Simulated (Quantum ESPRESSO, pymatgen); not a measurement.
# Which functional gets the lattice constants of PtGe right?

PtGe, orthorhombic, space group Pnma (No. 62); a = 5.719 Å, b = 3.697 Å and c = 6.084 Å, as measured (Acta Crystallographica B 29, 1991 (1973)). The cell and the atoms were relaxed at zero pressure with three functionals in Quantum ESPRESSO.

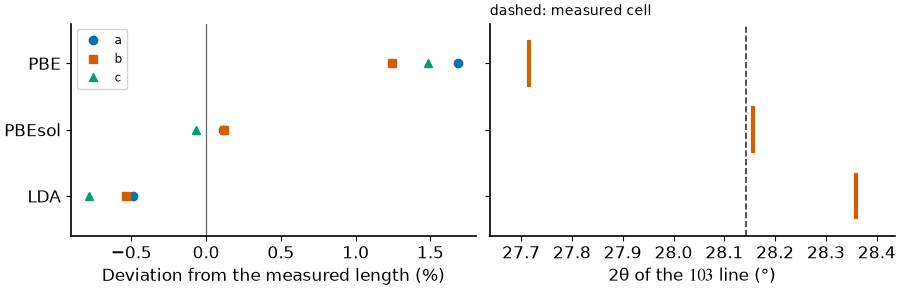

PBEsol comes closest to the measured volume (+0.2 %); LDA gives the smallest cell (−1.8 %) and PBE the largest (+4.5 %). LDA, PBEsol and PBE follow in their usual order: LDA binds most strongly, PBE least. In a powder pattern that matters: with X-rays of 0.9294 Å the (103) line stands at 28.14° for the measured cell and between 27.72° and 28.36° for the computed ones. The computed cells leave out thermal expansion and zero-point motion, which usually make a real cell slightly larger; the temperature of the measurement isn't recorded.

| functional | a (Å) | b (Å) | c (Å) | volume (%) |
| --- | --- | --- | --- | --- |
| measured | 5.719 | 3.697 | 6.084 |  |
| LDA | 5.691 | 3.677 | 6.036 | −1.8 |
| PBEsol | 5.725 | 3.701 | 6.080 | +0.2 |
| PBE | 5.815 | 3.743 | 6.174 | +4.5 |

What the underlying runs cost (GePt), on shared hosts:

| program | run | level | atoms | k-mesh | cutoff | hardware | wall time |
| --- | --- | --- | --- | --- | --- | --- | --- |
| pymatgen | X-ray powder pattern | – | – | – | – | 8 threads of Arm Neoverse V2 | 2.2 s |
| Quantum ESPRESSO's pw.x | cell relaxation | PBE | 8 | 6×9×6 | 544.2 eV | 8 MPI ranks of Arm Neoverse V2 | 7.6 min |
| Quantum ESPRESSO's pw.x | cell relaxation | PBEsol | 8 | 6×9×6 | 544.2 eV | 8 MPI ranks of Arm Neoverse V2 | 5.8 min |
| Quantum ESPRESSO's pw.x | cell relaxation | LDA | 8 | 6×9×6 | 544.2 eV | 8 MPI ranks of Arm Neoverse V2 | 6.3 min |

[This study's Quantum ESPRESSO runs used version 7.5.]
